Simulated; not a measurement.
# BN (F-43m): the dielectric response against the k mesh

Aim: how dense a k mesh do ε∞ and the zone-centre modes of BN (F-43m) need?

Main program and level: unnamed code; DFT LDA, scalar-relativistic, plane waves, PAW; PAW set soft_1.

### 1. The structure

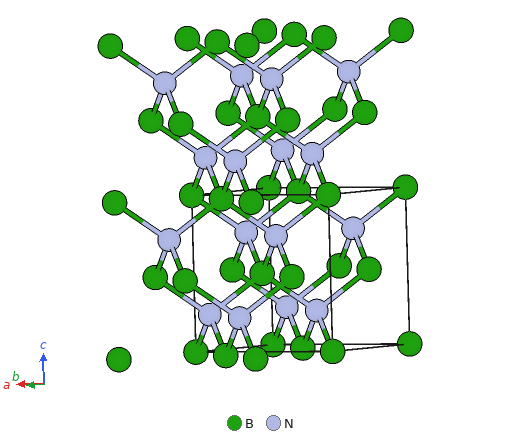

The starting structure, seen from a free direction (boron green, nitrogen light blue). 1×2×2 cells are drawn. This picture shows the conventional cell, with its axes. Bonds to atoms that aren't drawn are left out. Some periodic images of atoms are drawn too.

Structure file:

```cif
data_structure
_symmetry_space_group_name_H-M 'F-43m'
_symmetry_Int_Tables_number 216
_cell_length_a 3.6260
_cell_length_b 3.6260
_cell_length_c 3.6260
_cell_angle_alpha 90.000
_cell_angle_beta 90.000
_cell_angle_gamma 90.000
_cell_volume 47.67
loop_
_atom_site_label
_atom_site_type_symbol
_atom_site_symmetry_multiplicity
_atom_site_Wyckoff_symbol
_atom_site_fract_x
_atom_site_fract_y
_atom_site_fract_z
_atom_site_occupancy
B1 B 4 a 0.00000 0.00000 0.00000 1
N1 N 4 d 0.25000 0.25000 0.75000 1
```

### 2. A rough relaxation first

The start is far from rest, so a relaxation with loose tolerances brings it close first.

input.yaml

```yaml
crystal:
  lattice:
    - [0.0, 1.813001, 1.813001]
    - [1.813001, 0.0, 1.813001]
    - [1.813001, 1.813001, 0.0]
  atoms:
    - { symbol: B, position: [0.0, 0.0, 0.0] }
    - { symbol: "N", position: [0.25, 0.25, 0.25] }
kpoints:
  mp_grid: { grid: [10, 10, 10] }
hamiltonian:
  xc: lda
  pseudopotentials: { kind: paw, paw: { folder: soft_1 }, xc_functional: pbe }
scf:
  occupations: { method: gaussian, width: 0.1 }
output:
  forces: true
  stress: true
  eigenvalues: true
relax:
  adjacent_minimum: "off"
  f_tol: 0.05
  max_steps: 80
  cell: { stress_tol: 0.5 }
```

Launch:

```bash
> dft run input.yaml --threads 4 --pin off --max-ram 10240MiB --backend cpu --events-out ev --progress --plain --runs-dir out
```

Numbers of over 12 decimals in the logs are rounded to 6 here.

Log:

```text
The last accepted step is kept in <dir> (removed where the run ends without a failure and the disk answers)
Engine: dft, x86_64-unknown-linux-gnu
Pseudopotentials: kind: paw
Pseudopotential: B, paw, valence charge 3, recommended cutoff 420 eV (normal), soft_1/B.paw
Pseudopotential: N, paw, valence charge 5, recommended cutoff 420 eV (normal), soft_1/N.paw
Functional definition: SPW92
[...]
--- Relaxed structure (3 steps of the walk, 3 accepted, 1 SCFs on fresh bases) ---
  F+E_penalty+E_count = -526.47115649 eV   max|allowed force component| = 1.104e-16 eV/Å   (the final SCF, on the basis selected at the relaxed cell)
  cell:  # Å, volume = 11.4695 Å³
    - [0, 1.789941, 1.789941]
    - [1.789941, 0, 1.789941]
    - [1.789941, 1.789941, 0]
  atoms:
    - { symbol: B, position: [0, 0, 0] }
    - { symbol: N, position: [0.25, 0.25, 0.25] }
[key lines of the parts left out:]
SCF converged after 4 iterations
Free energy (F): -526.471156 eV
Fermi energy:    13.583191 eV
P = ⅓ Tr σ = -0.0251 GPa (-0.251 kbar)
```

Wall time 0.77 s (4 threads of AMD EPYC 9B14 (Zen 4), shared host); peak memory 0.32 GiB.

The steps of the relaxation:

```csv
step,energy less that of the first step (eV),largest force component (eV/Å),pressure (GPa),volume (Å³)
1,0.0000,0.0000,-14.38,11.92
2,-0.0182,0.0000,-6.15,11.66
3,-0.0226,0.0000,0.30,11.47
4*,-0.0208,0.0000,-0.03,11.47
```

Relaxation steps marked * repeat the geometry before them on a plane-wave basis chosen anew for their cell, so energy and pressure can jump there.

The run keeps the 24 symmetry operations that it works with, so distortions that break them were not tested.

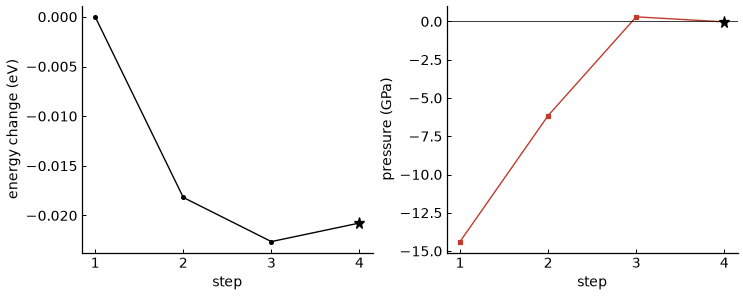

Energy and pressure along the relaxation. Stars mark steps on a basis chosen anew.

| conventional cell, symmetrised | before | after | change |
| --- | --- | --- | --- |
| a (Å) | 3.626 | 3.580 | -1.3 % |
| b (Å) | 3.626 | 3.580 | -1.3 % |
| c (Å) | 3.626 | 3.580 | -1.3 % |
| volume (Å³/atom) | 5.96 | 5.73 | -3.8 % |

Final coordinates:

```cif
data_structure
_symmetry_space_group_name_H-M 'P 1'
_symmetry_Int_Tables_number 1
_cell_length_a 2.5314
_cell_length_b 2.5314
_cell_length_c 2.5314
_cell_angle_alpha 60.000
_cell_angle_beta 60.000
_cell_angle_gamma 60.000
_cell_volume 11.47
loop_
_atom_site_label
_atom_site_type_symbol
_atom_site_fract_x
_atom_site_fract_y
_atom_site_fract_z
_atom_site_occupancy
B1 B 0.00000 0.00000 0.00000 1
N2 N 0.25000 0.25000 0.25000 1
```

Numbers from this step:

| Quantity | Value |
| --- | --- |
| pressure | -0.02512 GPa |
| gap on the k-mesh | 4.389 eV |
| volume per atom | 5.735 Å³ |

In this step the volume went from 5.96 to 5.73 Å³/atom.

### 3. Bringing the structure to rest

The cell and atoms are relaxed, since residual forces and stress would shift the frequencies.

input.yaml

```yaml
crystal:
  lattice:
    - [0.0, 1.7899407152, 1.7899407152]
    - [1.7899407152, 0.0, 1.7899407152]
    - [1.7899407152, 1.7899407152, 0.0]
  atoms:
    - { symbol: B, position: [0.0, 0.0, 0.0] }
    - { symbol: "N", position: [0.25, 0.25, 0.25] }
kpoints:
  mp_grid: { grid: [12, 12, 12] }
hamiltonian:
  xc: lda
  pseudopotentials: { kind: paw, paw: { folder: soft_1 }, xc_functional: pbe }
scf:
  occupations: { method: gaussian, width: 0.02 }
output:
  forces: true
  stress: true
  eigenvalues: true
  write_density: true
  write_potential: true
  elf: true
  volumetric_format: npy
relax:
  adjacent_minimum: "off"
  f_tol: 0.005
  max_steps: 80
  cell: { stress_tol: 0.05 }
```

Log:

```text
[...]
Crystal: 2 atoms, lattice volume = 11.470 Å³
Basis set: ecut = 420 eV, 229 PW (Γ)
Bands: 8, of which v1, the nominal top of the filled ones, is band 4 counted from 1 (3 counted from 0)
Symmetry: 24 space group operations
[...]
k-points: 72 of 1728 (time reversal used)
[...]
SCF iter   1: F=—  HF=-527.250099 eV  |F-HF|=—  |Δ(HF+E_count)|=         —  Δρ=1.50e-1  dr2=2.05e0  ethr=3.10e-3  ⟨swp⟩=4.7  Hψ=3700  notcnv=0
[...]
SCF iter   7: F=-526.471162 eV  HF=-526.471162 eV  |F-HF|=1.58e-11  |Δ(HF+E_count)|=  3.27e-11  Δρ=8.23e-7  dr2=3.84e-11  ethr=6.64e-11  ⟨swp⟩=4.6  Hψ=2483  notcnv=0
SCF 1 converged in 7 iterations: F = -526.471162 eV  dr2 = 3.84e-11
[...]
relax step   1: F+E_penalty+E_count = -526.47116158 eV  Δ(F+E_penalty+E_count) = +0.000e0 eV  max|allowed force component| = 3.377e-16 eV/Å  Δτ_max = 0.0000 Å  P = -0.018 GPa  Ω = 11.470 Å³  (7 SCF iters, dr2 threshold 1.00e-7 eV, accepted)
[...]
SCF iter   2: F=-526.471162 eV  HF=-526.471162 eV  |F-HF|=1.93e-12  |Δ(HF+E_count)|=  2.13e-10  Δρ=4.25e-7  dr2=7.13e-12  ethr=1.00e-12  ⟨swp⟩=3.8  Hψ=2445  notcnv=0
SCF 2 converged in 2 iterations: F = -526.471162 eV  dr2 = 7.13e-12
relax step   2: F+E_penalty+E_count = -526.47116158 eV  Δ(F+E_penalty+E_count) = -5.343e-12 eV  max|allowed force component| = 3.701e-16 eV/Å  Δτ_max = 0.0000 Å  P = -0.018 GPa  Ω = 11.470 Å³  stress off target by 1.83e-2 GPa  SCF on the basis re-selected at this cell (its energy is not comparable with the rows above)  (2 SCF iters)
basis re-selected at this cell: Δ(F+E_penalty+E_count) = -5.343e-12 eV, ΔP = +0.000 GPa vs the last step (what re-selecting the basis moved, of the pressure what is left beyond the Pulay correction that the steps carried, after the strain that the cell walked since its last selection, with what the two solves' SCF thresholds leave and, on support functions, any second-order correction that the steps lacked; it is no  [...]
SCF converged after 2 iterations
Free energy (F): -526.471162 eV
[...]
Internal energy: -526.471162 eV  (E = F + TS)
E sigma→0 (E₀):  -526.471162 eV
Fermi energy:    13.583180 eV
[...]
--- Stress (GPa, compression-positive) ---
       -0.018291      -0.000000      -0.000000
       -0.000000      -0.018291       0.000000
       -0.000000       0.000000      -0.018291
  P = ⅓ Tr σ = -0.0183 GPa (-0.183 kbar)
--- Band table (eV; the first three rows and the last of 72) ---
[...]
--- Relaxed structure (1 steps of the walk, 1 accepted, 1 SCFs on fresh bases) ---
[...]
cell:  # Å, volume = 11.4695 Å³
    - [0.0, 1.7899407152, 1.7899407152]
    - [1.7899407152, 0.0, 1.7899407152]
    - [1.7899407152, 1.7899407152, 0.0]
  atoms:
    - { symbol: B, position: [0.0, 0.0, 0.0] }
    - { symbol: N, position: [0.250000, 0.250000, 0.250000] }
```

The job ended after 0.53 s (4 threads; peak memory 0.34 GiB).

Little changed from the start: no atom moved by 0.005 Å and no cell edge by 0.1 %.

This step gave:

```
pressure : -0.01829 GPa
```

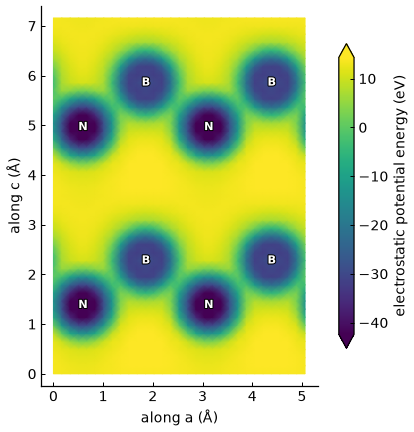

Electrostatic potential energy in the ac plane of a cell with a along [110], b along [-110] and c along [001] of the cube at fractional y = 0.000, with atoms of B and N within 0.2 Å of it. With pseudopotentials it is smooth inside the atoms' cores, unlike the true potential. The map starts off the cell's origin, so that atoms lie inside it.

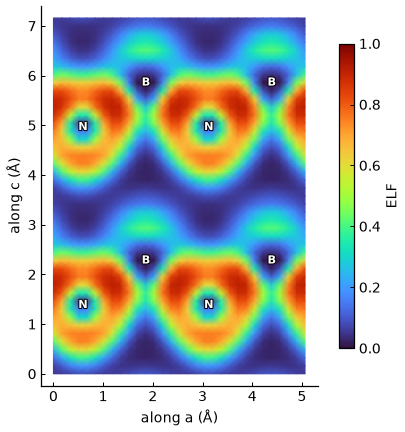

ELF in the ac plane of a cell with a along [110], b along [-110] and c along [001] of the cube at fractional y = 0.000, with atoms of B and N within 0.2 Å of it. It is the smooth field of the valence electrons, not physical close to the nuclei. The map starts off the cell's origin, so that atoms lie inside it.

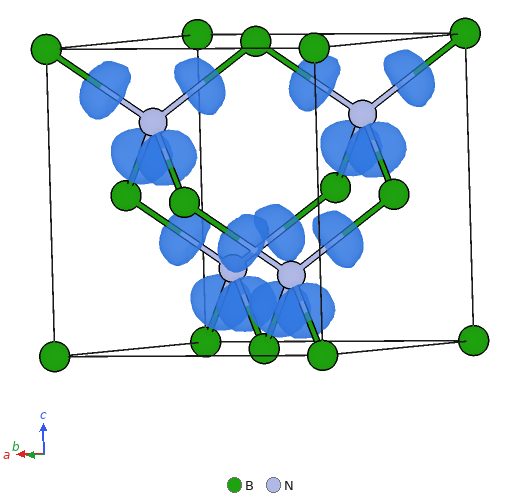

Surface of ELF = 0.83. Bonds to atoms that aren't drawn are left out.

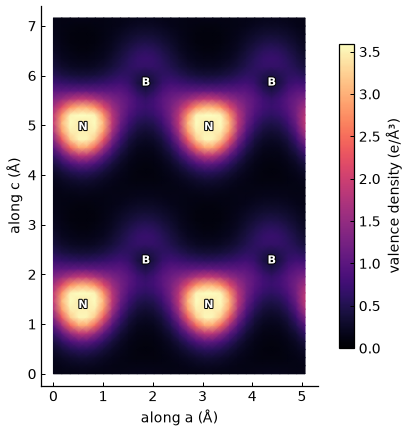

Valence density in the ac plane of a cell with a along [110], b along [-110] and c along [001] of the cube at fractional y = 0.000, with atoms of B and N within 0.2 Å of it. It is the smooth field of the valence electrons, not physical close to the nuclei. The map starts off the cell's origin, so that atoms lie inside it.

In this step the volume went from 5.73 to 5.73 Å³/atom.

### 4. Tight relaxation

Phonons need small forces and stress, so the relaxation is finished with tight tolerances on 12×12×12 k points.

input.yaml, the sections that differ from step 3:

```yaml
scf:
  occupations: { method: fixed }
output:
  forces: true
  stress: true
  eigenvalues: true
relax:
  adjacent_minimum: "off"
  f_tol: 0.001
  max_steps: 60
  cell: { stress_tol: 0.01 }
# crystal, kpoints, hamiltonian: as in step 3
```

Log:

```text
[...]
Crystal: 2 atoms, lattice volume = 11.470 Å³
Basis set: ecut = 420 eV, 229 PW (Γ)
Bands: 8, of which v1, the nominal top of the filled ones, is band 4 counted from 1 (3 counted from 0)
[... 1 set-up line as in the run before ...]
[...]
k-points: 72 of 1728 (time reversal used)
[...]
-0.000000       0.000000      -0.007876
  P = ⅓ Tr σ = -0.0079 GPa (-0.079 kbar)
--- Band table (eV; the first three rows and the last of 72) ---
[...]
--- Relaxed structure (2 steps of the walk, 2 accepted, 1 SCFs on fresh bases) ---
[...]
cell:  # Å, volume = 11.4692 Å³
    - [0, 1.789925, 1.789925]
    - [1.789925, 0, 1.789925]
    - [1.789925, 1.789925, 0]
  atoms:
    - { symbol: B, position: [0, 0, 0] }
    - { symbol: N, position: [0.25, 0.25, 0.25] }
[key lines of the parts left out:]
SCF converged after 4 iterations
Free energy (F): -526.471163 eV
Fermi energy:    11.389182 eV
```

Wall time 0.66 s (4 threads); peak memory 0.34 GiB; 1.9 s of CPU time.

Little changed from the start: no atom moved by 0.005 Å and no cell edge by 0.1 %.

Numbers from this step:

- pressure: -0.007876 GPa

The forces vanish by symmetry and the pressure is -0.008 GPa, within the tolerances set. The cell now holds 5.73 Å³/atom.

### 5. Response on one mesh, 4×4×4

Phonons follow from the second derivative of the energy, found here by linear response.

The response is solved on 4×4×4 k points.

input.yaml, the sections that differ from step 4:

```yaml
crystal:
  lattice:
    - [0.0, 1.7899253158, 1.7899253158]
    - [1.7899253158, 0.0, 1.7899253158]
    - [1.7899253158, 1.7899253158, 0.0]
  atoms:
    - { symbol: B, position: [0.0, 0.0, 0.0] }
    - { symbol: "N", position: [0.25, 0.25, 0.25] }
kpoints:
  mp_grid: { grid: [4, 4, 4] }
output:
  eigenvalues: true
phonons:
  method: dfpt
  dielectric: true
  rigid_motions: translations
  field_mesh: kpoints
# hamiltonian, scf: as in step 4
# relax: removed
```

Log:

```text
[...]
Crystal: 2 atoms, lattice volume = 11.469 Å³
Basis set: ecut = 420 eV, 229 PW (Γ), exchange–correlation on 36×36×36 points (8 copies of the dense FFT grid, shifted against one another)
Bands: 8, of which v1, the nominal top of the filled ones, is band 4 counted from 1 (3 counted from 0)
[... 1 set-up line as in the run before ...]
k-points: 18 of 64 (irreducible under 4 space group operations, time reversal used)
[...]
SCF iter   1: F=—  HF=-527.200063 eV  |F-HF|=—  |Δ(HF+E_count)|=         —  Δρ=1.52e-1  dr2=2.10e0  ethr=3.10e-3  ⟨swp⟩=3.8  Hψ=815  notcnv=0  defer=28
[...]
SCF iter   8: F=-526.395976 eV  HF=-526.395976 eV  |F-HF|=0.00e0  |Δ(HF+E_count)|=  6.03e-12  Δρ=4.97e-8  dr2=1.35e-13  ethr=1.00e-12  ⟨swp⟩=3.7  Hψ=530  notcnv=0
SCF 1 converged in 8 iterations: F = -526.395976 eV  dr2 = 1.35e-13
[...]
NSCF: frozen V_eff on 1 k-points
DFPT response loops at Γ: preconditioner auto → none (the input reference at scf.mixing.eps_inf says where Resta's filter doesn't serve); β = 0.50; Broyden in place of MSR1
WARN: field response: the 4×4×4 k-mesh looks too coarse for the field response at k = (0.0000, -0.5000, -0.5000), direct gap 9.444 eV: take ε∞, Z* and everything formed from them as unconverged in the mesh. The response there varies over an interband length of 1.00 Å as this mesh's differences read it, which a coarse mesh reads short; the mesh's real-space period, 10.1 Å, is under 14 times that, 14.0 Å: field_mesh: auto, beside no phonons.dynamical_quadrupoles, solves it inside a basis that this mesh spans and, under method: fd, where it gets none, on a denser mesh; else type a denser kpoints.mp_grid, and compare
SCF converged after 8 iterations
Free energy (F): -526.395976 eV
[...]
Internal energy: -526.395976 eV  (E = F + TS)
E sigma→0 (E₀):  -526.395976 eV
Fermi energy:    11.424172 eV
[...]
--- Band table (eV; the first three rows and the last of 18) ---
[...]
--- Phonons (Γ-DFPT): 2 representative perturbations + reference, on 18 of 64 k-points (Σ response iterations 6) ---
  k mesh reduced under 4 symmetry operations, with k and −k counted as one. Each operation leaves every solved perturbation unchanged. A smaller set is not considered because the run solves the response to a homogeneous field
  ASR residual: 8.648e-6 → 0.000e0 eV/Å²; symmetrization residual: 5.526e-7 eV/Å²
  ASR residual per site (eV/Å²): 8.65e-6 1.03e-6
  Γ frequencies (cm⁻¹): 0.00 0.00 0.00 1072.62 1072.62 1072.62
  ε∞ (high-frequency dielectric tensor):
        4.331930     0.000000     0.000000
       -0.000000     4.331930    -0.000000
        0.000000     0.000000     4.331930
  ε⁰ (static dielectric tensor: ions relaxed, cell fixed):
        6.510270     0.000000     0.000000
       -0.000000     6.510270    -0.000000
        0.000000    -0.000000     6.510270
  ε⁰ − ε∞ (ionic part):
        2.178341    -0.000000     0.000000
       -0.000000     2.178341    -0.000000
        0.000000    -0.000000     2.178341
  softest optical mode at Γ: 1072.62 cm⁻¹; the repairs (sum rule, projections) moved no ω² at Γ by more than (0.55 cm⁻¹)²
  Born effective charges Z* (e; rows j = field, columns β = displacement):
    site 0:
         1.88789   -0.00000    0.00000
         0.00000    1.88789   -0.00000
         0.00000   -0.00000    1.88789
    site 1:
        -1.88789    0.00000   -0.00000
        -0.00000   -1.88789    0.00000
        -0.00000    0.00000   -1.88789
  Z* charge neutrality: 1.339e-6 e pre-enforcement
  k-mesh period / interband length: 10.1 Å / 1.00 Å = 10.16 at k = (0.0000, -0.5000, -0.5000), direct gap 9.444 eV — UNDER 14: by this measure the k-mesh is too coarse for the response
  optical modes at Γ without the LO–TO term, one row a degenerate level:
      ω (cm⁻¹)  modes    IR ((D/Å)²/amu)
       1072.62      3            40.4312
  optical modes at Γ + LO–TO along q̂ = [1.0000, 0.0000, 0.0000]:
      ω (cm⁻¹)  modes    IR ((D/Å)²/amu)
       1072.62      2            26.9542
       1314.94      1            13.4771
  optical modes at Γ + LO–TO along q̂ = [0.0000, 1.0000, 0.0000]:
      ω (cm⁻¹)  modes    IR ((D/Å)²/amu)
       1072.62      2            26.9542
       1314.94      1            13.4771
  optical modes at Γ + LO–TO along q̂ = [0.0000, 0.0000, 1.0000]:
      ω (cm⁻¹)  modes    IR ((D/Å)²/amu)
       1072.62      2            26.9542
       1314.94      1            13.4771
```

Elapsed: 0.52 s, on 4 threads; peak memory 0.34 GiB.

A gap read on the k-mesh alone can miss the band edges.

Numbers from this step:

```
gap on the k-mesh                                       : 4.360 eV
sum-rule residual before enforcement                    : 8.65e-6 eV/Å²
miss of the charge sum rule                             : 1.34e-6 e
point group                                             : -43m
highest optical mode at the zone centre (no LO-TO term) : 1073 cm⁻¹
lowest optical zone-centre mode                         : 1073 cm⁻¹
mean high-frequency dielectric constant                 : 4.332
largest Born charge (third of the trace)                : 1.888 e
mean static dielectric constant                         : 6.510
top of the zone-centre spectrum with the field          : 1315 cm⁻¹
```

The optical mode without the LO-TO term lies at 1072.6 cm⁻¹.

### 6. Response on one mesh, 20×20×20

The response is solved on 20×20×20 k points.

input.yaml, as its differences from that of step 5:

```diff
@@ -9,3 +9,3 @@
 kpoints:
-  mp_grid: { grid: [4, 4, 4] }
+  mp_grid: { grid: [20, 20, 20] }
 hamiltonian:
```

Log:

```text
[...]
Crystal: 2 atoms, lattice volume = 11.469 Å³
Basis set: ecut = 420 eV, 229 PW (Γ), exchange–correlation on 36×36×36 points (8 copies of the dense FFT grid, shifted against one another)
Bands: 8, of which v1, the nominal top of the filled ones, is band 4 counted from 1 (3 counted from 0)
[... 1 set-up line as in the run before ...]
k-points: 1166 of 8000 (irreducible under 4 space group operations, time reversal used)
[...]
optical modes at Γ + LO–TO along q̂ = [1.0000, 0.0000, 0.0000]:
      ω (cm⁻¹)  modes    IR ((D/Å)²/amu)
[...]
optical modes at Γ + LO–TO along q̂ = [0.0000, 1.0000, 0.0000]:
      ω (cm⁻¹)  modes    IR ((D/Å)²/amu)
       1066.73      2            26.6529
       1296.38      1            13.3265
  optical modes at Γ + LO–TO along q̂ = [0.0000, 0.0000, 1.0000]:
      ω (cm⁻¹)  modes    IR ((D/Å)²/amu)
       1066.73      2            26.6529
       1296.38      1            13.3265
[key lines of the parts left out:]
SCF converged after 7 iterations
Free energy (F): -526.471172 eV
Fermi energy:    11.389176 eV
```

Elapsed: 9.8 s, on 4 threads; peak memory 0.72 GiB.

Numbers from this step:

```
gap on the k-mesh                                       : 4.389 eV
sum-rule residual before enforcement                    : 9.75e-5 eV/Å²
miss of the charge sum rule                             : 6.13e-7 e
highest optical mode at the zone centre (no LO-TO term) : 1067 cm⁻¹
lowest optical zone-centre mode                         : 1067 cm⁻¹
mean high-frequency dielectric constant                 : 4.566
largest Born charge (third of the trace)                : 1.877 e
mean static dielectric constant                         : 6.744
top of the zone-centre spectrum with the field          : 1296 cm⁻¹
```

The optical mode without the LO-TO term lies at 1066.7 cm⁻¹.

Between step 5 and this run (k-mesh 20×20×20 and k divisions 20) the value for the mean high-frequency dielectric constant moves from 4.33 to 4.57 (+5 %).

### 7. The series together

The members are set side by side, also those not shown above.

One cell throughout; the field response is solved on the k mesh of the run itself. The response against the k mesh:

```csv
k divisions along a1,ε∞,ε0,"largest Born charge in size, a third of the trace (e)","top mode with the field, highest of q along x, y and z (cm⁻¹)",mode 4 T2 (cm⁻¹)
4,4.332,6.51,1.888,1315,1073
6,4.519,6.697,1.879,1299,1067
8,4.557,6.736,1.877,1297,1067
10,4.565,6.743,1.877,1296,1067
12,4.566,6.744,1.877,1296,1067
14,4.566,6.744,1.877,1296,1067
16,4.566,6.744,1.877,1296,1067
20,4.566,6.744,1.877,1296,1067
```

### 8. Summary of results

| Property | Result |
| --- | --- |
| members | 8 |
| optical mode (no LO-TO term), 4 k divisions | 1073 cm⁻¹ |
| optical mode (no LO-TO term), 20 k divisions | 1067 cm⁻¹ |

What this shows: ε∞ goes from 4.33 at 4 divisions to 4.57 at 20; from 8 divisions on it stays within 1 % of the last value. The highest mode without the field stays within 1 cm⁻¹ of its last value from 6 divisions on. The top mode with the field moves by -18.5 cm⁻¹ over the series. With bars of 1 % on ε∞ and 1 cm⁻¹ on this mode, ε∞ needs the denser mesh. These are harmonic frequencies at zero temperature: anharmonic shifts, linewidths and thermal expansion are left out. The PAW files were made for PBE; the program adapts parts of them to the functional of the run, but their partial waves stay those of PBE, an approximation that was not tested in this session. Only the zone centre was solved, so an instability at another wavevector cannot show here.

[Logs are printed without paths, hosts, clocks, repeated set-up lines and the standing remarks that a program may print on its own settings, such as how far it seeks lower states.]

[Hosts, paths, dates, database ids (printed as entryN), source tags and the programs' standing remarks are cut or masked in the printed files.]
